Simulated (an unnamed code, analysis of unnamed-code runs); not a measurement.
## AlAs (F-43m): Zn_Al, q = −1

Wanted: the geometry of Zn_Al at charge −1 in AlAs (F-43m), and the states that it brings. We take a cell of 64 host atoms with 1 Al taken out and 1 Zn put in.

Main program and level: unnamed code; plane-wave PAW DFT, PBE; relaxation and single points of a defect supercell at fixed charge in a uniform background.

## 1. The starting structure

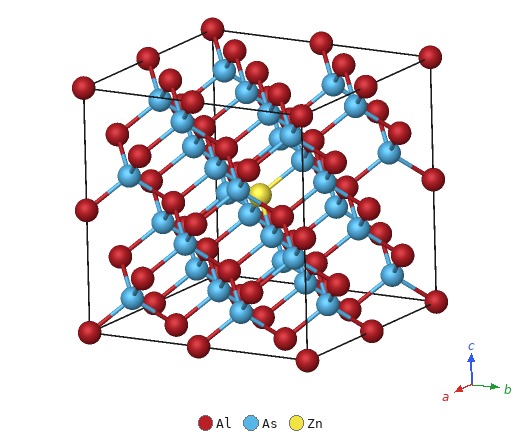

The starting structure, seen slightly off an axis (aluminium red, arsenic blue, zinc yellow). Bonds to atoms that aren't drawn are left out. Some periodic images of atoms are drawn too.

The cell holds 64 atoms: 31 Al, 32 As and 1 Zn. Its edges and angles: a = 11.456 Å, b = 11.456 Å, c = 11.456 Å, α = 90.0°, β = 90.0°, γ = 90.0°. It derives from AlAs (space group F-43m). Nearest the centre at fractional (0.500, 0.500, 0.500): Zn57 at 0.00 Å, As53 at 2.48 Å, As31 at 2.48 Å, As8 at 2.48 Å, As46 at 2.48 Å, Al59 at 4.05 Å, Al60 at 4.05 Å, Al58 at 4.05 Å. The cell carries charge −1.

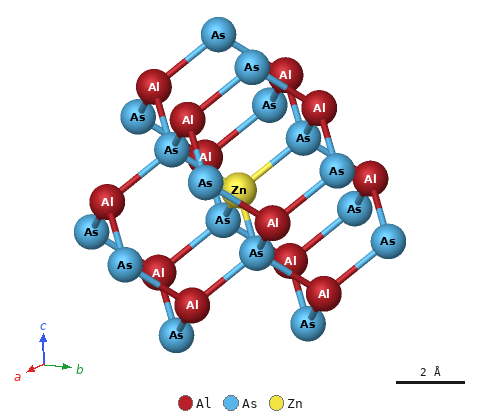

The atoms within 5 Å of the centre.

As a file:

```xyz
64
Lattice="11.4558 0.0000 0.0000 0.0000 0.0000 -11.4558 0.0000 11.4558 0.0000" Properties=species:S:1:pos:R:3 pbc="T T T"
Al    0.0000    0.0000    0.0000
Al    0.0000    2.8639   -2.8639
Al    2.8639    2.8639    0.0000
Al    2.8639    0.0000   -2.8639
As    1.4320    4.2959   -1.4320
As    1.4320    1.4320   -4.2959
As    4.2959    1.4320   -1.4320
As    4.2959    4.2959   -4.2959
Al    0.0000    5.7279    0.0000
Al    0.0000    8.5918   -2.8639
Al    2.8639    8.5918    0.0000
Al    2.8639    5.7279   -2.8639
As    1.4320   10.0238   -1.4320
As    1.4320    7.1599   -4.2959
As    4.2959    7.1599   -1.4320
As    4.2959   10.0238   -4.2959
Al    0.0000    0.0000   -5.7279
Al    0.0000    2.8639   -8.5918
Al    2.8639    2.8639   -5.7279
Al    2.8639    0.0000   -8.5918
As    1.4320    4.2959   -7.1599
As    1.4320    1.4320  -10.0238
As    4.2959    1.4320   -7.1599
As    4.2959    4.2959  -10.0238
Al    0.0000    5.7279   -5.7279
Al    0.0000    8.5918   -8.5918
Al    2.8639    8.5918   -5.7279
Al    2.8639    5.7279   -8.5918
As    1.4320   10.0238   -7.1599
As    1.4320    7.1599  -10.0238
As    4.2959    7.1599   -7.1599
As    4.2959   10.0238  -10.0238
Al    5.7279    0.0000    0.0000
Al    5.7279    2.8639   -2.8639
Al    8.5918    2.8639    0.0000
Al    8.5918    0.0000   -2.8639
As    7.1599    4.2959   -1.4320
As    7.1599    1.4320   -4.2959
As   10.0238    1.4320   -1.4320
As   10.0238    4.2959   -4.2959
Al    5.7279    5.7279    0.0000
Al    5.7279    8.5918   -2.8639
Al    8.5918    8.5918    0.0000
Al    8.5918    5.7279   -2.8639
As    7.1599   10.0238   -1.4320
As    7.1599    7.1599   -4.2959
As   10.0238    7.1599   -1.4320
As   10.0238   10.0238   -4.2959
Al    5.7279    0.0000   -5.7279
Al    5.7279    2.8639   -8.5918
Al    8.5918    2.8639   -5.7279
Al    8.5918    0.0000   -8.5918
As    7.1599    4.2959   -7.1599
As    7.1599    1.4320  -10.0238
As   10.0238    1.4320   -7.1599
As   10.0238    4.2959  -10.0238
Zn    5.7279    5.7279   -5.7279
Al    5.7279    8.5918   -8.5918
Al    8.5918    8.5918   -5.7279
Al    8.5918    5.7279   -8.5918
As    7.1599   10.0238   -7.1599
As    7.1599    7.1599  -10.0238
As   10.0238    7.1599   -7.1599
As   10.0238   10.0238  -10.0238
```

The host's dielectric constants go in as inputs: 9.50 for the electrons alone, 11.56 with the ions, from a response run on this crystal (DFPT, PBE) at that run's own cell.

The cell's shortest repeat is 11.5 Å.

## 2. Geometry, PBE

Random displacements of about 0.05 Å break the site symmetry at the start, so that the relaxation can reach a distorted minimum if there is one. Forces are taken at the zone centre alone. The cell holds 1 electron more than the neutral one, with a uniform background that keeps it neutral on the whole.

qm1.relax_smeared/input.yaml

```yaml
crystal:
  lattice:
    - [5.72788361, 0.0, 0.0]
    - [0.0, 0.0, -5.72788361]
    - [0.0, 5.72788361, 0.0]
  atoms:
    - { symbol: Al, position: [0.0, 0.0, 0.0] }
    - { symbol: Al, position: [0.0, 0.5, 0.5] }
    - { symbol: Al, position: [0.5, 0.0, 0.5] }
    - { symbol: Al, position: [0.5, 0.5, 0.0] }
    - { symbol: As, position: [0.25, 0.25, 0.75] }
    - { symbol: As, position: [0.25, 0.75, 0.25] }
    - { symbol: As, position: [0.75, 0.25, 0.25] }
    - { symbol: As, position: [0.75, 0.75, 0.75] }
  supercell: [2, 2, 2]
  defects: [{ substitution: { at: 56, symbol: Zn } }]
total_charge: -1
basis:
  ecutwfc: 420
  xc_grid: 2
hamiltonian:
  xc: pbe
kpoints:
  mp_grid: { grid: [1, 1, 1] }
scf:
  occupations: { method: fermi_dirac, width: 0.01 }
  max_iter: 100
output:
  forces: true
  charged_corrections: { epsilon: 9.5, static_epsilon: 11.56 }
relax:
  f_tol: 0.01
  max_steps: 80
  random_displacement: { amplitude: 0.05, seed: 2344 }
checkpoint:
  write: "../qm1.relax_smeared.run"
  compress: false
  write_wavefunctions: true
  write_every: 100000
```

The run is started by

```bash
> dft run input.yaml --threads 4 --pin off --max-ram 14131MiB --backend cpu --events-out ev --progress --plain --runs-dir out
```

Numbers of over 12 decimals in the logs are rounded to 6 here.

What it wrote:

```text
[... repeated set-up lines and file paths are left out, and long positions are rounded to six places ...]
Engine: dft, aarch64-unknown-linux-gnu
Pseudopotentials: kind: paw
Pseudopotential: Al, paw, valence charge 3, recommended cutoff 420 eV (normal), Al.paw
Pseudopotential: As, paw, valence charge 15, recommended cutoff 420 eV (normal), As.paw
Pseudopotential: Zn, paw, valence charge 12, recommended cutoff 420 eV (normal), Zn.paw
Functional definition: PBE
  parameter kappa = 0.804
  parameter beta = 0.066725
  exchange = pbe_x(kappa = kappa, mu = beta*pi^2/3)
  correlation = pbe_c(beta = beta)
Crystal: 64 atoms, lattice volume = 1503.393 Å³
Basis set: ecut = 420 eV, 29423 PW (Γ), exchange–correlation on 160×160×160 points (8 copies of the dense FFT grid, shifted against one another)
Bands: 357, of which v1, the nominal top of the filled ones, is band 293 counted from 1 (292 counted from 0)
Symmetry: 1 space group operations
k-points: 1
Non-local potential: Al, projectors of the file, l = 0: 2, l = 1: 2, l = 2: 1
Non-local potential: As, projectors of the file, l = 0: 2, l = 1: 2, l = 2: 3, l = 3: 1
Non-local potential: Zn, projectors of the file, l = 0: 2, l = 1: 2, l = 2: 3, l = 3: 1
PAW form: soft (Blöchl's): semilocal exchange-correlation on the pseudo side does not see the compensation charge
PAW one-centre angular grid: Al, 110 points (default); XC on 64 Gauss nodes
PAW one-centre angular grid: As, 590 points (default); XC on 64 Gauss nodes
PAW one-centre angular grid: Zn, 590 points (default); XC on 64 Gauss nodes
Initial density: superposition of atomic densities (neutral atoms scaled as one to the charged cell's electrons: chi_scale 0, normalization atom), corrected by the library's trained network
Initial wavefunctions: pseudopotential atomic-orbital guess
Functional: x = pbe(κ = 0.804, μ = 0.219515), c = pbe(β = 0.066725)
SCF iter   1: F=—  HF=-175397.243371 eV  |F-HF|=—  |Δ(HF+E_count)|=         —  Δρ=3.79e-3  dr2=2.68e-1  ethr=1.77e-3  ⟨swp⟩=6.0  Hψ=1360  notcnv=0  defer=12
preconditioner: auto → Resta (q_TF=auto, 2.332 Å⁻¹)  ε∞=4.5  [insulator: Δε(μ)=1.198 eV  Ē_g=8.311 eV  σ=0.010 eV  W_gap=1.00  n_scr=340 (ndim 8)  ℏωp=15.6 eV  f_vac=0.011  D(μ)=0.00/eV (n_scr^D=0)  ε∞_Penn≈4.5]
SCF iter   2: F=—  HF=-175397.136924 eV  |F-HF|=—  |Δ(HF+E_count)|=   1.06e-1  Δρ=1.90e-3  dr2=5.64e-2  ethr=4.57e-5  ⟨swp⟩=2.0  Hψ=520  notcnv=0  defer=56
SCF iter   3: F=—  HF=-175397.111604 eV  |F-HF|=—  |Δ(HF+E_count)|=   2.53e-2  Δρ=1.00e-3  dr2=1.02e-2  ethr=9.63e-6  ⟨swp⟩=4.0  Hψ=610  notcnv=0  defer=56
SCF iter   4: F=—  HF=-175397.106245 eV  |F-HF|=—  |Δ(HF+E_count)|=   5.36e-3  Δρ=3.38e-4  dr2=1.20e-3  ethr=1.74e-6  ⟨swp⟩=3.0  Hψ=527  notcnv=0  defer=60
SCF iter   5: F=—  HF=-175397.106852 eV  |F-HF|=—  |Δ(HF+E_count)|=   6.07e-4  Δρ=8.57e-5  dr2=1.48e-4  ethr=2.05e-7  ⟨swp⟩=2.0  Hψ=398  notcnv=0  defer=60
SCF iter   6: F=—  HF=-175397.106879 eV  |F-HF|=—  |Δ(HF+E_count)|=   2.68e-5  Δρ=2.27e-5  dr2=1.32e-5  ethr=2.52e-8  ⟨swp⟩=2.0  Hψ=429  notcnv=0  defer=60
SCF iter   7: F=-175397.106888 eV  HF=-175397.106888 eV  |F-HF|=5.40e-8  |Δ(HF+E_count)|=   9.15e-6  Δρ=7.59e-6  dr2=9.79e-7  ethr=4.27e-10  ⟨swp⟩=4.0  Hψ=1214  notcnv=0
SCF 1 converged in 7 iterations: F = -175397.106888 eV  dr2 = 9.79e-7
  greatest PAW one-centre occupation: 0.999 electrons in one spin orbital (limit 2), on the As atom at site 52 (counted from 0), in its partial waves of l = 2
relax step   1: F+E_penalty+E_count = -175397.10688810 eV  Δ(F+E_penalty+E_count) = +0.000e0 eV  max|allowed force component| = 7.670e-1 eV/Å  Δτ_max = 0.0000 Å  (7 SCF iters, dr2 threshold 2.50e-6 eV, accepted)
[... the SCF cycles and remarks between the steps are left out from here to the last step ...]
relax step   2: F+E_penalty+E_count = -175397.88297961 eV  Δ(F+E_penalty+E_count) = -7.761e-1 eV  max|allowed force component| = 2.350e-1 eV/Å  Δτ_max = 0.1119 Å  (6 SCF iters, dr2 threshold 3.68e-5 eV, accepted)
relax step   3: F+E_penalty+E_count = -175397.95172713 eV  Δ(F+E_penalty+E_count) = -6.875e-2 eV  max|allowed force component| = 1.154e-2 eV/Å  Δτ_max = 0.0397 Å  (6 SCF iters, dr2 threshold 3.45e-6 eV, accepted)
relax step   4: F+E_penalty+E_count = -175397.95172789 eV  Δ(F+E_penalty+E_count) = -7.582e-7 eV  max|allowed force component| = 1.156e-2 eV/Å  Δτ_max = 0.0000 Å  (4 SCF iters, accepted)
SCF iter   1: F=—  HF=-175397.949711 eV  |F-HF|=—  |Δ(HF+E_count)|=         —  Δρ=9.65e-5  dr2=9.49e-5  ethr=1.70e-7  ⟨swp⟩=5.0  Hψ=727  notcnv=0  defer=56
SCF iter   2: F=—  HF=-175397.951913 eV  |F-HF|=—  |Δ(HF+E_count)|=   2.20e-3  Δρ=5.37e-5  dr2=3.09e-5  ethr=1.62e-8  ⟨swp⟩=2.0  Hψ=416  notcnv=0  defer=56
SCF iter   3: F=—  HF=-175397.951913 eV  |F-HF|=—  |Δ(HF+E_count)|=   5.26e-7  Δρ=2.12e-5  dr2=4.22e-6  ethr=5.27e-9  ⟨swp⟩=2.0  Hψ=412  notcnv=0  defer=56
SCF iter   4: F=—  HF=-175397.951911 eV  |F-HF|=—  |Δ(HF+E_count)|=   2.26e-6  Δρ=5.03e-6  dr2=3.33e-7  ethr=7.19e-10  ⟨swp⟩=3.0  Hψ=417  notcnv=0  defer=56
SCF iter   5: F=-175397.951911 eV  HF=-175397.951911 eV  |F-HF|=1.30e-8  |Δ(HF+E_count)|=   3.89e-8  Δρ=1.19e-6  dr2=2.39e-8  ethr=1.71e-11  ⟨swp⟩=4.0  Hψ=1048  notcnv=0
SCF 5 converged in 5 iterations: F = -175397.951911 eV  dr2 = 2.39e-8
relax step   5: F+E_penalty+E_count = -175397.95191099 eV  Δ(F+E_penalty+E_count) = -1.831e-4 eV  max|allowed force component| = 1.193e-3 eV/Å  Δτ_max = 0.0033 Å  (5 SCF iters, accepted)
NSCF: frozen V_eff on 1 k-points
the band table was solved once a step of the walk had ended and its energy, with any forces and stress, was formed, with the checks that follow a solve (1447 applications of the Hamiltonian). They found nothing against the state; [...]
SCF converged after 5 iterations
Free energy (F): -175397.951911 eV
Harris-Foulkes:  -175397.951911 eV  (|F-HF|=1.30e-8)
Internal energy: -175397.951911 eV  (E = F + TS)
E sigma→0 (E₀):  -175397.951911 eV
Fermi energy:    6.828711 eV
--- Per-component energies (eV) ---
  E_band       = -8661.755128
  E_kinetic    = 4158.393805
  E_local      = -70889.117831  (includes V_loc(G=0)·N_el)
  E_nonlocal   = -20519.487415
  E_hartree    = 37596.000942
  E_xc         = -3904.861157
  E_vxc        = -3488.406246  (∫ρ·V_xc dr)
  E_paw        = -75060.454939  (= ΣΔE_a)
  E_vpaw       = 6884.858825  (= ΣTr[D̂ρ^β])
  E_aug_tail   = -0.000147  (compensation charges beyond the density's cutoff)
  E_ewald      = -46778.425170
  E_smearing   = -0.000000  (= −TS)
  E_closure    = -0.000000  (closes the sum)
  E_deformation_potential = -12.481543  (in the stress; not in F)
  Σ components = -175397.951911   (vs F -175397.951911, Δ=0.00e0)
--- Forces (eV/Å), atoms counted from 1 ---
  atom   1  Al    -0.00007163    -0.00029296    -0.00005787
  atom   2  Al    -0.00021892     0.00004227     0.00014188
  [... 5 atoms left out ...]
  atom   8  As    -0.00109109    -0.00087060     0.00111209
  [... 18 atoms left out ...]
  atom  27  Al     0.00011371    -0.00004284    -0.00039474
  [... 3 atoms left out ...]
  atom  31  As    -0.00095490     0.00087900    -0.00119323
  [... 2 atoms left out ...]
  atom  34  Al    -0.00054471     0.00024789    -0.00029713
  [... 7 atoms left out ...]
  atom  42  Al     0.00032681    -0.00003410     0.00007053
  [... 1 atom left out ...]
  atom  44  Al    -0.00023959     0.00027635    -0.00022271
  [... 1 atom left out ...]
  atom  46  As     0.00117439     0.00108160     0.00101817
  [... 6 atoms left out ...]
  atom  53  As     0.00095737    -0.00116411    -0.00113447
  [... 3 atoms left out ...]
  atom  57  Zn     0.00010310     0.00016792     0.00016359
  atom  58  Al     0.00015067    -0.00024839     0.00015940
  [... 6 atoms left out ...]
  max |Σ_I F_I| component: 1.02e-5 eV/Å
--- Charged-cell corrections in eV (Makov–Payne, q = -1.000 e, ε = 11.560) ---
  F (periodic)     = -175397.951911  (uncorrected; the corrections below are reported, never added to it)
  E_corr1          = +0.154257  (monopole, q²α_M/2εL)
  F Makov-Payne    = -175397.797654  (F + E_corr1; no measured alignment; for a localised charge, not one spread in a band: unchecked)
  no potential alignment in this run, which stands beside a crystal: run the host's input off dft write-host-input, and read the two finished runs by dft place-levels (neither reads a slab, a wire or a sheet, whose cell leaves a vacuum)
--- Band table (eV) ---
  k-point 0: bands = ["-28.3515", "-28.3509", "-28.3508", "-28.3508", [... 349 left out ...] "11.5719", "11.5929", "11.5929", "11.5929"]
--- Relaxed structure (5 steps of the walk, 5 accepted, 0 SCFs on fresh bases) ---
  F+E_penalty+E_count = -175397.95191099 eV   max|allowed force component| = 1.193e-3 eV/Å
  atoms:
    - { symbol: Al, position: [-0.000442, -0.000521, 0.000451] }
    - { symbol: Al, position: [-0.000673, 0.249831, 0.250799] }
    [... 5 atoms left out ...]
    - { symbol: As, position: [0.374474, 0.374403, 0.375347] }
    [... 18 atoms left out ...]
    - { symbol: Al, position: [0.250565, 0.501791, 0.749432] }
    [... 3 atoms left out ...]
    - { symbol: As, position: [0.374470, 0.624556, 0.625538] }
    [... 2 atoms left out ...]
    - { symbol: Al, position: [0.497245, 0.250497, 0.251455] }
    [... 7 atoms left out ...]
    - { symbol: Al, position: [0.501869, 0.250494, 0.749423] }
    [... 1 atom left out ...]
    - { symbol: Al, position: [0.748543, 0.250498, 0.502763] }
    [... 1 atom left out ...]
    - { symbol: As, position: [0.624626, 0.374396, 0.625518] }
    [... 6 atoms left out ...]
    - { symbol: As, position: [0.624633, 0.624562, 0.375375] }
    [... 3 atoms left out ...]
    - { symbol: Zn, position: [0.499542, 0.499482, 0.500440] }
    - { symbol: Al, position: [0.497225, 0.748467, 0.749437] }
    [... 6 atoms left out ...]
```

Wall time 47 s (4 threads of Arm Neoverse V2, shared host); peak memory 1.9 GiB.

Relaxation path:

| step | energy less that of the first step (eV) | largest force component (eV/Å) |
| --- | --- | --- |
| 1 | 0.0000 | 0.7670 |
| 2 | -0.7761 | 0.2350 |
| 3 | -0.8448 | 0.0115 |
| 4 | -0.8448 | 0.0116 |
| 5 | -0.8450 | 0.0012 |

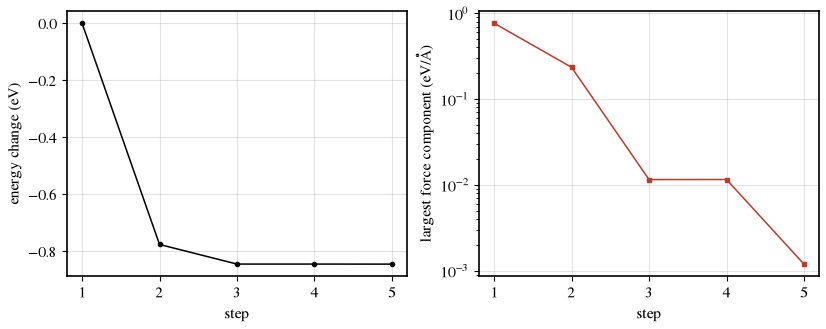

Energy and largest force along the relaxation.

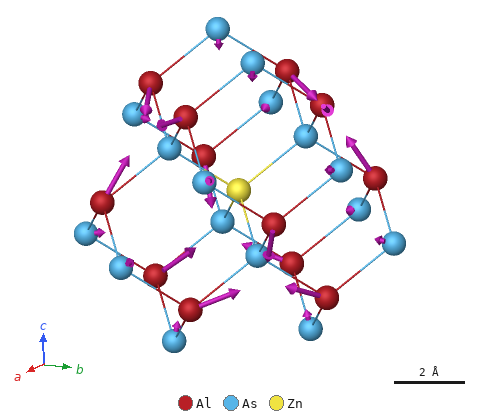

Displacements in the relaxation from the typed sites near the centre, exaggerated, the mean shift taken out; the longest in the cell stands for 0.03 Å.

The atoms that moved most (Å, from the sites as typed, ahead of the random displacement, the mean shift of all atoms taken out):

| atom | dx | dy | dz | length |
| --- | --- | --- | --- | --- |
| Al12 | 0.012 | -0.027 | -0.012 | 0.031 |
| Al28 | 0.012 | 0.027 | 0.012 | 0.031 |
| Al59 | -0.012 | -0.012 | 0.027 | 0.031 |
| Al51 | -0.012 | 0.012 | -0.027 | 0.031 |
| Al58 | -0.027 | -0.012 | 0.012 | 0.031 |
| Al50 | 0.027 | 0.012 | 0.012 | 0.031 |
| Al42 | 0.027 | -0.012 | -0.012 | 0.031 |
| Al44 | -0.012 | 0.027 | -0.012 | 0.031 |

The largest force component ends at 0.0012 eV/Å, within the tolerance of 0.01 eV/Å. The energy fell by 0.85 eV, counted from the randomly displaced start.

Neighbours of Zn57 at the end:

| atom | distance (Å) |
| --- | --- |
| As53 | 2.482 |
| As8 | 2.482 |
| As31 | 2.482 |
| As46 | 2.482 |
| Al12 | 4.034 |
| Al28 | 4.034 |
| Al50 | 4.034 |
| Al51 | 4.034 |
| Al59 | 4.034 |
| Al60 | 4.034 |
| Al19 | 4.034 |
| Al27 | 4.034 |
| Al34 | 4.034 |
| Al42 | 4.034 |
| Al58 | 4.034 |
| Al44 | 4.034 |

[end of part 1 of 2]

[Logs are printed without paths, hosts, clocks, repeated set-up lines and the standing remarks that a program may print on its own settings, such as how far it seeks lower states.]

[Hosts, paths, dates, database ids (printed as entryN), source tags and the programs' standing remarks are cut or masked in the printed files.]

[A defect's name tells the site on which it was built; relaxed atoms can leave that site.]

[For some hosts the program warned that the k-mesh of the response run may be too coarse for force constants and the static dielectric constant; such warnings are not shown here.]
